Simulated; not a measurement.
Run report: Cu, single-point calculation

Cu (Fm-3m, 1 atom in the cell), computed with DFT, PBEsol, PAW, plane waves, scalar-relativistic, no spin polarisation.

The structure derives from an entry of the Crystallography Open Database. It belongs to a series of runs on one base structure; here: mixing history raised to 8.

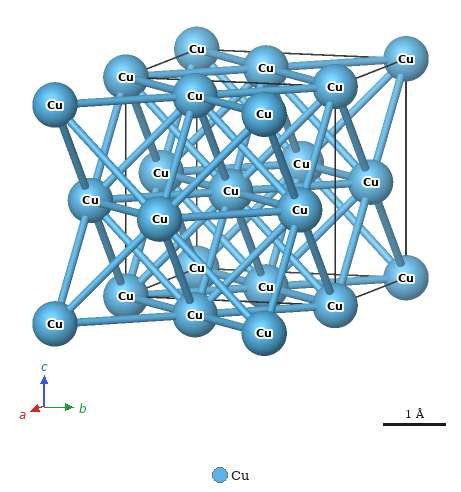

Figure 1. The structure (ball-and-stick view of the cell 4 times as large as that of the calculation, set on its symmetry axes, repeated 2 × 1 × 1, seen slightly off an axis).

## Key numbers

| quantity | value |
| --- | --- |
| outcome | converged |
| space group (tolerance 0.01 Å) | Fm-3m (225) |
| electrons treated | 19 |
| free energy | −6588.7643 eV |
| Fermi energy | 16.760 eV |
| pressure | −6.59 GPa |
| largest force (length of the vector) | under 0.001 eV/Å |
| hardware | 2 threads of Intel Xeon @ 2.90GHz (Ice Lake), 64 GiB of memory available, shared host |
| wall time | 1 s (CPU time 1.2 s) |
| peak memory | 0.32 GiB |

## Remarks

The cell is under a tension of 6.6 GPa at this level, so it is not at its equilibrium volume.

## Input
```yaml
crystal:
  lattice:
    - [0.0, 1.8075, 1.8075]
    - [1.8075, 0.0, 1.8075]
    - [1.8075, 1.8075, 0.0]
  atoms:
    - { symbol: Cu, position: [0.0, 0.0, 0.0] }
hamiltonian:
  xc: pbesol
  pseudopotentials: { kind: paw }
basis:
  ecutwfc: 420
kpoints:
  mp_grid: { grid: [13, 13, 13] }
scf:
  occupations: { method: gaussian, width: 0.1 }
  lower_state_search: "off"
  algorithm: density_mixing
  max_iter: 100
  mixing: { algorithm: anderson, ndim: 8, beta: 0.9, preconditioner: none }
output:
  forces: true
  stress: true
```

Run as:
```bash
dft run input.yaml --threads 2 --pin off --max-ram 5120MiB --backend cpu --events-out ev --progress --plain --runs-dir out
```

## Log
```
Engine: dft, x86_64-unknown-linux-gnu
Pseudopotentials: kind: paw
Pseudopotential: Cu, paw, valence charge 19, recommended cutoff 420 eV (normal), Cu.paw
Functional definition: PBEsol
  exchange = pbesol_x
  correlation = pbesol_c
Crystal: 1 atoms, lattice volume = 11.810 Å³
Basis set: ecut = 420 eV, 259 PW (Γ), exchange–correlation on 36×36×36 points (8 copies of the dense FFT grid, shifted against one another)
Bands: 14, of which v1, the nominal top of the filled ones, is band 10 counted from 1 (9 counted from 0)
Symmetry: 48 space group operations
Space group: Fm-3m (ITA 225), of the structure as read, at distance tolerance 2.3e-5 Å
k-points: 84 of 2197
Non-local potential: Cu, projectors of the file, l = 0: 3, l = 1: 2, l = 2: 3, l = 3: 1
PAW form: soft (Blöchl's): semilocal exchange-correlation on the pseudo side does not see the compensation charge
PAW frozen core: Cu, regenerated for the run's functional, and the local potential with it (the file was generated under x = pbe(κ = 0.804, μ = 0.2195149727645171), c = pbe(β = 0.06672455060314922))
PAW one-centre angular grid: Cu, 590 points (default); XC on 64 Gauss nodes
Initial density: superposition of atomic densities (neutral atoms: chi_scale 0, normalization atom), corrected by the library's trained network
Initial wavefunctions: pseudopotential atomic-orbital guess
Functional: x = pbesol(κ = 0.804, μ = 0.12345679012345678), c = pbesol(β = 0.046)
SCF iter   1: F=—  HF=-6588.770705 eV  |F-HF|=—  |Δ(HF+E_count)|=         —  Δρ=2.12e-2  dr2=2.77e-2  ethr=1.77e-3  ⟨swp⟩=5.2  Hψ=5835  notcnv=0
SCF iter   2: F=—  HF=-6588.834407 eV  |F-HF|=—  |Δ(HF+E_count)|=   6.37e-2  Δρ=6.32e-2  dr2=2.56e-1  ethr=1.46e-4  ⟨swp⟩=2.1  Hψ=3016  notcnv=0  defer=28  κ⁻¹=1.0e0(r=1)
SCF iter   3: F=—  HF=-6588.764422 eV  |F-HF|=—  |Δ(HF+E_count)|=   7.00e-2  Δρ=2.75e-3  dr2=4.62e-4  ethr=1.46e-4  ⟨swp⟩=2.0  Hψ=2487  notcnv=0  defer=28  κ⁻¹=7.7e-5(r=2)
SCF iter   4: F=—  HF=-6588.764300 eV  |F-HF|=—  |Δ(HF+E_count)|=   1.22e-4  Δρ=5.77e-4  dr2=2.12e-5  ethr=2.43e-6  ⟨swp⟩=2.2  Hψ=1892  notcnv=0  defer=28  κ⁻¹=4.0e-7(r=3)
SCF iter   5: F=—  HF=-6588.764292 eV  |F-HF|=—  |Δ(HF+E_count)|=   7.82e-6  Δρ=3.28e-5  dr2=6.99e-8  ethr=5.26e-10  ⟨swp⟩=3.6  Hψ=4991  notcnv=0  κ⁻¹=1.5e-9(r=4)
SCF iter   6: F=-6588.764292 eV  HF=-6588.764292 eV  |F-HF|=4.62e-9  |Δ(HF+E_count)|=   2.31e-8  Δρ=8.24e-6  dr2=4.28e-9  ethr=3.68e-10  ⟨swp⟩=2.6  Hψ=3980  notcnv=0
SCF 1 converged in 6 iterations: F = -6588.764292 eV  dr2 = 4.28e-9
  greatest PAW one-centre occupation: 1.000 electrons in one spin orbital (limit 2), on the Cu atom at site 0 (counted from 0), in its partial waves of l = 0
```

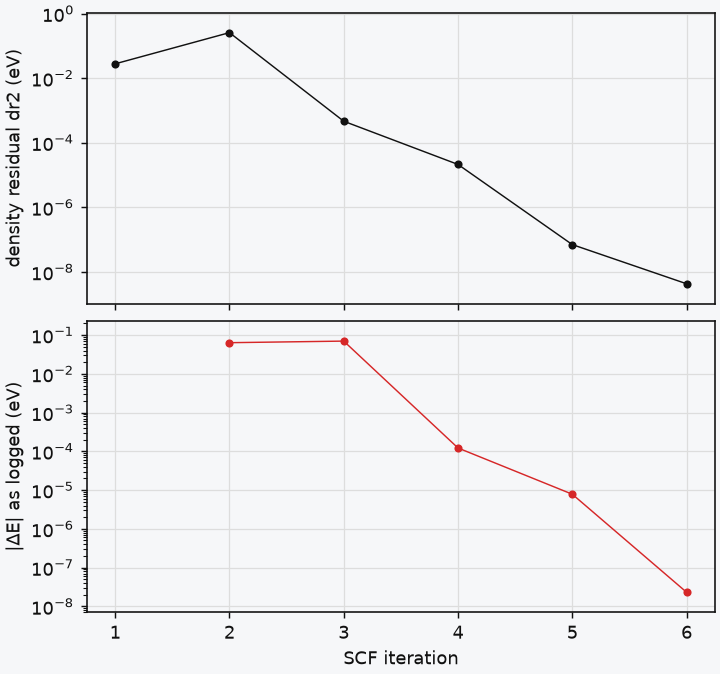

Figure 2. Convergence of the self-consistent field: density residual dr2 and size of the energy change against the SCF iteration. The residual comes down, with one marked jump up, by a factor of about 9, at step 2.

```
SCF converged after 6 iterations
Stability not checked: this state was not tested for a lower state beside it, because the mixer in use, unlike msr1, does not test its closes by its own steps (another_mixer; see scf.mixing.algorithm and scf.lower_state_search)
Free energy (F): -6588.764292 eV
Harris-Foulkes:  -6588.764292 eV  (|F-HF|=4.62e-9)
Internal energy: -6588.762578 eV  (E = F + TS)
E sigma→0 (E₀):  -6588.763435 eV
Entropy (-TS):   -0.001714 eV (-1.714 meV/atom)
Fermi energy:    16.760459 eV
--- Per-component energies (eV) ---
  E_band       = -361.292741
  E_kinetic    = 300.035875
  E_local      = -4049.385186  (includes V_loc(G=0)·N_el)
  E_nonlocal   = 391.477357
  E_hartree    = 1780.633171
  E_xc         = -88.986394
  E_vxc        = -115.336127  (∫ρ·V_xc dr)
  E_paw        = -1626.290175  (= ΣΔE_a)
  E_vpaw       = -449.356861  (= ΣTr[D̂ρ^β])
  E_aug_tail   = 0.000269  (compensation charges beyond the density's cutoff)
  E_ewald      = -3296.453696
  E_core_change = 0.206202  (= ΣΔE_core)
  E_smearing   = -0.001714  (= −TS)
  E_closure    = -0.000000  (closes the sum)
  Σ components = -6588.764292   (vs F -6588.764292, Δ=0.00e0)
--- Forces (eV/Å), atoms counted from 1 ---
  atom   1  Cu    -0.00000000     0.00000000    -0.00000000
  max |Σ_I F_I| component: 4.93e-32 eV/Å
--- Stress (GPa, compression-positive) ---
       -6.585353       0.000000      -0.000000
        0.000000      -6.585353       0.000000
        0.000000      -0.000000      -6.585353
  P = ⅓ Tr σ = -6.5854 GPa (-65.854 kbar)
```
